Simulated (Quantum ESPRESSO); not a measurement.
# CaSi2 (R-3m): zone-centre phonons

Which modes does CaSi2 (R-3m) have at the zone centre?

Main program and level: Quantum ESPRESSO 7.5; DFT LDA, scalar-relativistic, plane waves, PseudoDojo norm-conserving pseudopotentials.

### 1. The structure

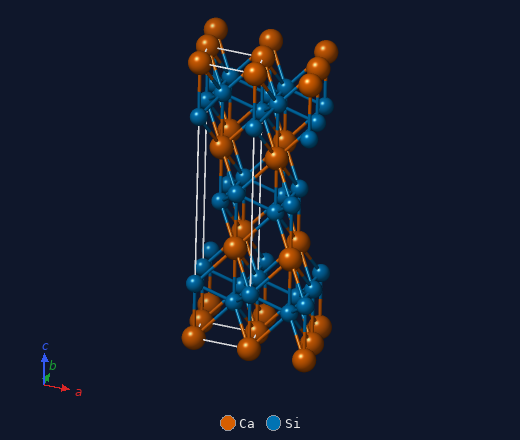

Start, viewed slightly off an axis; calcium orange, silicon blue. 2×2×1 cells are drawn. This picture shows the conventional cell, with its axes. Some periodic images of atoms are drawn too.

Coordinates:

```cif
data_structure
_symmetry_space_group_name_H-M 'R-3m:H'
_symmetry_Int_Tables_number 166
_cell_length_a 3.8383
_cell_length_b 3.8383
_cell_length_c 15.8355
_cell_angle_alpha 90.000
_cell_angle_beta 90.000
_cell_angle_gamma 120.000
_cell_volume 202.04
loop_
_atom_site_label
_atom_site_type_symbol
_atom_site_symmetry_multiplicity
_atom_site_Wyckoff_symbol
_atom_site_fract_x
_atom_site_fract_y
_atom_site_fract_z
_atom_site_occupancy
Ca1 Ca 3 a 0.00000 0.00000 0.00000 1
Si1 Si 6 c 0.00000 0.00000 0.80316 1
```

### 2. A first look

A cheap run with smearing and empty bands tells whether the crystal has a gap, which decides between fixed occupations and smearing later on.

Input file probe.in:

```
 &control
    calculation='scf',
    prefix='x',
    outdir='./tmp',
    pseudo_dir='./pseudo',
    tprnfor=.true.,
    tstress=.true.,
    verbosity='high',
 /
 &system
    ibrav=0,
    nat=3,
    ntyp=2,
    ecutwfc=72.0,
    occupations='smearing',
    smearing='gaussian',
    degauss=0.01,
 /
 &electrons
    conv_thr=1.0d-07,
    mixing_beta=0.7,
    electron_maxstep=100,
 /
ATOMIC_SPECIES
 Ca     40.0780  Ca.upf
 Si     28.0850  Si.upf
CELL_PARAMETERS angstrom
     1.919130734    1.108010646    5.278513290
    -1.919130734    1.108010646    5.278513290
     0.000000000   -2.216021292    5.278513290
ATOMIC_POSITIONS crystal
 Ca     0.000000000   0.000000000   0.000000000
 Si     0.803160450   0.803160450   0.803160450
 Si     0.196839550   0.196839550   0.196839550
K_POINTS automatic
 6 6 6 0 0 0
```

Run with:

```sh
$ OMP_NUM_THREADS=1 mpirun -n 4 pw.x -nk 4 -in probe.in > probe.out
```

The log of the run:

```text
[banners, grids, parts of the stress and lines that vanish by symmetry left out]
Program PWSCF v.7.5
     Message from routine setup:
     using ibrav=0 with symmetry is DISCOURAGED, use correct ibrav instead
[...]
kinetic-energy cutoff     =      72.0000  Ry
     charge density cutoff     =     288.0000  Ry
     scf convergence threshold =      1.0E-07
[...]
Exchange-correlation= SLA  PW   NOGX NOGC
                           (   1   4   0   0   0   0   0)
[...]
12 Sym. Ops., with inversion, found
[...]
(     0          1          0      )
                  (     0          0          1      )
[...]
(  0.0000000  1.0000000 -0.0000000 )
                  ( -0.0000000 -0.0000000  1.0000000 )
[...]
(    -1          0          0      )
                  (     0          0         -1      )
[...]
( -0.8660254 -0.5000000 -0.0000000 )
                  ( -0.0000000  0.0000000  1.0000000 )
[...]
number of k points=    32  Gaussian smearing, width (Ry)=  0.0100
[...]
c_bands:  2 eigenvalues not converged
     c_bands:  1 eigenvalues not converged
[...]
End of self-consistent calculation
[...]
the Fermi energy is     7.1444 ev
!    total energy              =     -94.49225825 Ry
[...]
convergence has been achieved in   8 iterations
[...]
atom    1 type  1   force =     0.00000000    0.00000000    0.00000000
     atom    2 type  2   force =     0.00000000    0.00000000    0.00129203
     atom    3 type  2   force =    -0.00000000   -0.00000000   -0.00129203
[...]
Total force =     0.001827     Total SCF correction =     0.000027
[...]
total   stress  (Ry/bohr**3)                   (kbar)     P=      -34.47
[...]
XML data file, charge density, pseudopotentials, collected wavefunctions

   JOB DONE.
```

The job ended after 13 s (4 MPI ranks of Intel Xeon Platinum 8559C (Emerald Rapids), shared host; 50 s of CPU time).

Read from the output:

| Property | Result |
| --- | --- |
| volume per atom | 22.45 Å³ |
| pressure | -3.448 GPa |
| gap on the k-mesh | 0 eV |

No gap opens on this mesh, so smearing is kept; the start stands at -3.4 GPa.

### 3. Relaxation

The relaxation runs at a cutoff a fifth above that of the response, since stress converges more slowly with the basis than frequencies do. Forces and stress are brought to rest with tight thresholds.

Input file relax.in:

```
 &control
    calculation='vc-relax',
    prefix='x',
    outdir='./tmp',
    pseudo_dir='./pseudo',
    tprnfor=.true.,
    tstress=.true.,
    forc_conv_thr=2.0d-05,
    etot_conv_thr=1.0d-07,
    nstep=40,
 /
 &system
    ibrav=0,
    nat=3,
    ntyp=2,
    ecutwfc=86,
    occupations='smearing',
    smearing='mv',
    degauss=0.02,
 /
 &electrons
    conv_thr=1.0d-11,
    mixing_beta=0.7,
    electron_maxstep=100,
 /
 &ions
 /
 &cell
    press_conv_thr=0.2,
 /
ATOMIC_SPECIES
 Ca     40.0780  Ca.upf
 Si     28.0850  Si.upf
CELL_PARAMETERS angstrom
     1.919130734    1.108010646    5.278513290
    -1.919130734    1.108010646    5.278513290
     0.000000000   -2.216021292    5.278513290
ATOMIC_POSITIONS crystal
 Ca     0.000000000   0.000000000   0.000000000
 Si     0.803160450   0.803160450   0.803160450
 Si     0.196839550   0.196839550   0.196839550
K_POINTS automatic
 12 12 12 0 0 0
```

Run with:

```sh
$ OMP_NUM_THREADS=1 mpirun -n 4 pw.x -nk 4 -in relax.in > relax.out
```

The log of the run:

```text
[banners, grids, parts of the stress and lines that vanish by symmetry left out]
[banner, memory and clock lines left out]
Program PWSCF v.7.5

[...]
kinetic-energy cutoff     =      86.0000  Ry
     charge density cutoff     =     344.0000  Ry
     scf convergence threshold =      1.0E-11
[...]
energy convergence thresh.=      1.0E-07
     force convergence thresh. =      2.0E-05
     press convergence thresh. =      2.0E-01
     Exchange-correlation= SLA  PW   NOGX NOGC
                           (   1   4   0   0   0   0   0)
[...]
12 Sym. Ops., with inversion, found
[...]
number of k points=   189  Marzari-Vanderbilt smearing, width (Ry)=  0.0200
[...]
c_bands:  1 eigenvalues not converged
     c_bands:  1 eigenvalues not converged
     c_bands:  1 eigenvalues not converged
     c_bands:  1 eigenvalues not converged
[...]
End of self-consistent calculation
[...]
the Fermi energy is     7.1356 ev
!    total energy              =     -94.49402708 Ry
[...]
convergence has been achieved in  11 iterations
[...]
atom    1 type  1   force =     0.00000000    0.00000000   -0.00000000
     atom    2 type  2   force =    -0.00000000    0.00000000   -0.00179753
     atom    3 type  2   force =    -0.00000000    0.00000000    0.00179753
     Total force =     0.002542     Total SCF correction =     0.000001
[...]
total   stress  (Ry/bohr**3)                   (kbar)     P=      -34.40
[...]
number of bfgs steps    =   0
[...]
CELL_PARAMETERS (angstrom)
[...]
ATOMIC_POSITIONS (crystal)
Ca               0.0000000000       -0.0000000000       -0.0000000000
Si               0.8031003818        0.8031003818        0.8031003818
Si               0.1968996182        0.1968996182        0.1968996182
[...]
New effective cutoffs (rho, wfc):  348.25   87.11
[...]
End of self-consistent calculation
[...]
the Fermi energy is     7.2937 ev
!    total energy              =     -94.49562053 Ry
[...]
convergence has been achieved in   6 iterations
[...]
atom    1 type  1   force =     0.00000000    0.00000000   -0.00000000
     atom    2 type  2   force =    -0.00000000    0.00000000   -0.00338649
     atom    3 type  2   force =     0.00000000   -0.00000000    0.00338649
     Total force =     0.004789     Total SCF correction =     0.000001
[...]
total   stress  (Ry/bohr**3)                   (kbar)     P=      -23.96
[...]
number of bfgs steps    =   1
[...]
CELL_PARAMETERS (angstrom)
[...]
ATOMIC_POSITIONS (crystal)
Ca               0.0000000000       -0.0000000000       -0.0000000000
[...]
New effective cutoffs (rho, wfc):  354.70   88.81
[...]
End of self-consistent calculation
[...]
the Fermi energy is     7.5253 ev
!    total energy              =     -94.49692037 Ry
[...]
convergence has been achieved in   6 iterations
[...]
atom    1 type  1   force =     0.00000000    0.00000000    0.00000000
     atom    2 type  2   force =    -0.00000000    0.00000000   -0.00470277
     atom    3 type  2   force =     0.00000000   -0.00000000    0.00470277
     Total force =     0.006651     Total SCF correction =     0.000000
[...]
total   stress  (Ry/bohr**3)                   (kbar)     P=       -7.54
[...]
number of bfgs steps    =   2
[...]
total   stress  (Ry/bohr**3)                   (kbar)     P=        0.03
[...]
number of bfgs steps    =   6
[...]
the Fermi energy is     7.6326 ev
!    total energy              =     -94.49720196 Ry
[...]
convergence has been achieved in   7 iterations
[...]
Total force =     0.000295     Total SCF correction =     0.000000
[...]
total   stress  (Ry/bohr**3)                   (kbar)     P=       -0.02
[...]
number of bfgs steps    =   7
[...]
the Fermi energy is     7.6327 ev
!    total energy              =     -94.49720238 Ry
[...]
convergence has been achieved in   7 iterations
[...]
Total force =     0.000190     Total SCF correction =     0.000000
[...]
total   stress  (Ry/bohr**3)                   (kbar)     P=       -0.03
[...]
number of bfgs steps    =   8
[...]
New effective cutoffs (rho, wfc):  360.09   90.23
[...]
the Fermi energy is     7.6330 ev
!    total energy              =     -94.49720256 Ry
[...]
convergence has been achieved in   7 iterations
[...]
atom    2 type  2   force =    -0.00000000   -0.00000000    0.00000884
     atom    3 type  2   force =     0.00000000    0.00000000   -0.00000884
     Total force =     0.000012     Total SCF correction =     0.000000
[...]
total   stress  (Ry/bohr**3)                   (kbar)     P=       -0.01
[...]
number of bfgs steps    =   9
[...]
small trust_radius: resetting bfgs history
[...]
CELL_PARAMETERS (angstrom)
[...]
ATOMIC_POSITIONS (crystal)
[...]
New effective cutoffs (rho, wfc):  360.09   90.23
[...]
End of self-consistent calculation
[...]
the Fermi energy is     7.6331 ev
!    total energy              =     -94.49720256 Ry
[...]
convergence has been achieved in   3 iterations
[...]
atom    1 type  1   force =    -0.00000000   -0.00000000   -0.00000000
     atom    2 type  2   force =     0.00000000    0.00000000    0.00000591
     atom    3 type  2   force =     0.00000000   -0.00000000   -0.00000591
     Total force =     0.000008     Total SCF correction =     0.000000
[...]
total   stress  (Ry/bohr**3)                   (kbar)     P=       -0.00
[...]
bfgs converged in  11 scf cycles and  10 bfgs steps
[...]
End of BFGS Geometry Optimization
     Final enthalpy           =     -94.4972025604 Ry
     File ./tmp/x.bfgs deleted, as requested
[...]
CELL_PARAMETERS (angstrom)
[...]
ATOMIC_POSITIONS (crystal)
[...]
Si               0.8020688681        0.8020688681        0.8020688681
Si               0.1979311319        0.1979311319        0.1979311319
[...]
Final scf calculation at the relaxed structure.
[...]
kinetic-energy cutoff     =      86.0000  Ry
     charge density cutoff     =     344.0000  Ry
     scf convergence threshold =      1.0E-13
[...]
press convergence thresh. =      2.0E-01
     Exchange-correlation= SLA  PW   NOGX NOGC
                           (   1   4   0   0   0   0   0)
[...]
12 Sym. Ops., with inversion, found
[...]
number of k points=   189  Marzari-Vanderbilt smearing, width (Ry)=  0.0200
[...]
c_bands:  1 eigenvalues not converged
     c_bands:  1 eigenvalues not converged
[...]
End of self-consistent calculation
[...]
the Fermi energy is     7.6331 ev
!    total energy              =     -94.49719935 Ry
[...]
convergence has been achieved in  12 iterations
[...]
atom    1 type  1   force =     0.00000000    0.00000000    0.00000000
     atom    2 type  2   force =    -0.00000000    0.00000000    0.00000586
     atom    3 type  2   force =    -0.00000000   -0.00000000   -0.00000586
     Total force =     0.000008     Total SCF correction =     0.000000
[...]
total   stress  (Ry/bohr**3)                   (kbar)     P=       -0.01
[...]
XML data file, charge density, pseudopotentials, collected wavefunctions
```

Elapsed: 17 min, on 4 MPI ranks.

Step by step:

| step | energy less that of the first step (eV) | largest force (eV/Å) | pressure (GPa) | volume (Å³) |
| --- | --- | --- | --- | --- |
| 1 | 0.0000 | 0.0462 | -3.44 | 67.35 |
| 2 | -0.0217 | 0.0871 | -2.40 | 66.17 |
| 3 | -0.0394 | 0.1209 | -0.75 | 64.49 |
| 4 | -0.0423 | 0.1026 | 0.14 | 63.62 |
| 5 | -0.0427 | 0.0705 | 0.14 | 63.58 |
| 6 | -0.0431 | 0.0187 | 0.06 | 63.61 |
| 7 | -0.0432 | 0.0051 | 0.00 | 63.63 |
| 8 | -0.0432 | 0.0054 | 0.00 | 63.63 |
| 9 | -0.0432 | 0.0034 | 0.00 | 63.63 |
| 10 | -0.0432 | 0.0002 | 0.00 | 63.63 |
| 11 | -0.0432 | 0.0002 | 0.00 | 63.63 |
| 12 | -0.0432 | 0.0002 | 0.00 | 63.63 |

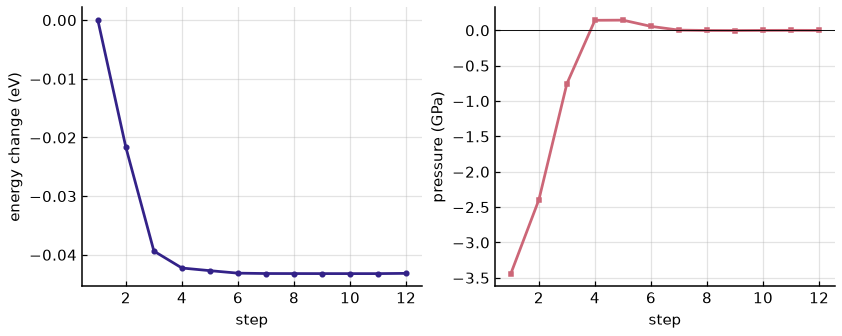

Energy and pressure along the relaxation.

| conventional cell, symmetrised | before | after | change |
| --- | --- | --- | --- |
| a (Å) | 3.838 | 3.776 | -1.6 % |
| b (Å) | 3.838 | 3.776 | -1.6 % |
| c (Å) | 15.836 | 15.458 | -2.4 % |
| volume (Å³/atom) | 22.45 | 21.21 | -5.5 % |

The atoms that moved most (Å, as changes of fractional coordinates times the final cell):

| atom | dx | dy | dz | length |
| --- | --- | --- | --- | --- |
| Si2 | 0.000 | 0.000 | -0.017 | 0.017 |
| Si3 | 0.000 | 0.000 | 0.017 | 0.017 |

The relaxed structure:

```xyz
3
Lattice="1.8881 1.0901 5.1528 -1.8881 1.0901 5.1528 0.0000 -2.1802 5.1528" Properties=species:S:1:pos:R:3 pbc="T T T"
Ca    0.0000    0.0000    0.0000
Si    0.0000    0.0000   12.3988
Si    0.0000    0.0000    3.0597
```

The last row of the table of steps is pw.x's closing run on a basis chosen anew for the final cell, so its energy can jump.

This step gave:

- volume per atom: 21.21 Å³
- pressure: -0.001 GPa

The volume changes by -5.5 % from the cell with which this run began.

### 4. Ground state

Perturbation theory inherits every error of the wavefunctions, so the threshold is set near the limit of the arithmetic. Smearing stays on, as the first look found no gap above 0.3 eV.

Input file scf.in:

```
 &control
    calculation='scf',
    prefix='x',
    outdir='./tmp',
    pseudo_dir='./pseudo',
    tprnfor=.true.,
    tstress=.true.,
 /
 &system
    ibrav=0,
    nat=3,
    ntyp=2,
    ecutwfc=72.0,
    occupations='smearing',
    smearing='mv',
    degauss=0.02,
 /
 &electrons
    conv_thr=1.0d-12,
    mixing_beta=0.7,
    electron_maxstep=100,
 /
ATOMIC_SPECIES
 Ca     40.0780  Ca.upf
 Si     28.0850  Si.upf
CELL_PARAMETERS angstrom
     1.888101739    1.090096047    5.152832019
    -1.888101739    1.090096047    5.152832019
     0.000000000   -2.180192095    5.152832019
ATOMIC_POSITIONS crystal
 Ca     0.000000000   0.000000000   0.000000000
 Si     0.802068868   0.802068868   0.802068868
 Si     0.197931132   0.197931132   0.197931132
K_POINTS automatic
 12 12 12 0 0 0
```

Run with:

```sh
$ OMP_NUM_THREADS=1 mpirun -n 4 pw.x -nk 4 -in scf.in > scf.out
```

The log of the run:

```text
[banners, grids, parts of the stress and lines that vanish by symmetry left out]
[banner, memory and clock lines left out]
Program PWSCF v.7.5

[...]
kinetic-energy cutoff     =      72.0000  Ry
     charge density cutoff     =     288.0000  Ry
     scf convergence threshold =      1.0E-12
[...]
Exchange-correlation= SLA  PW   NOGX NOGC
                           (   1   4   0   0   0   0   0)
[...]
12 Sym. Ops., with inversion, found
[...]
number of k points=   189  Marzari-Vanderbilt smearing, width (Ry)=  0.0200
[...]
c_bands:  1 eigenvalues not converged
     c_bands:  1 eigenvalues not converged
     c_bands:  1 eigenvalues not converged
     c_bands:  1 eigenvalues not converged
     c_bands:  1 eigenvalues not converged
     c_bands:  1 eigenvalues not converged
[...]
c_bands:  1 eigenvalues not converged
     c_bands:  1 eigenvalues not converged
[...]
End of self-consistent calculation
[...]
the Fermi energy is     7.6331 ev
!    total energy              =     -94.49717822 Ry
[...]
convergence has been achieved in  12 iterations
[...]
atom    1 type  1   force =    -0.00000000   -0.00000000   -0.00000000
     atom    2 type  2   force =    -0.00000000    0.00000000    0.00000491
     atom    3 type  2   force =     0.00000000   -0.00000000   -0.00000491
     Total force =     0.000007     Total SCF correction =     0.000000
[...]
total   stress  (Ry/bohr**3)                   (kbar)     P=       -0.02
[...]
XML data file, charge density, pseudopotentials, collected wavefunctions
```

It took 93 s on 4 MPI ranks; 6.2 min of CPU time.

Read from the output:

```
pressure : -0.002 GPa
```

The cell stands at -0.002 GPa, close enough for phonons.

(Continued in part 2 of 2.)

[Host names and launcher messages were left out of these logs when they were recorded.]

[Logs are printed without paths, hosts, clocks, repeated set-up lines and the standing remarks that a program may print on its own settings, such as how far it seeks lower states.]

[Hosts, paths, dates, database ids (printed as entryN), source tags and the programs' standing remarks are cut or masked in the printed files.]
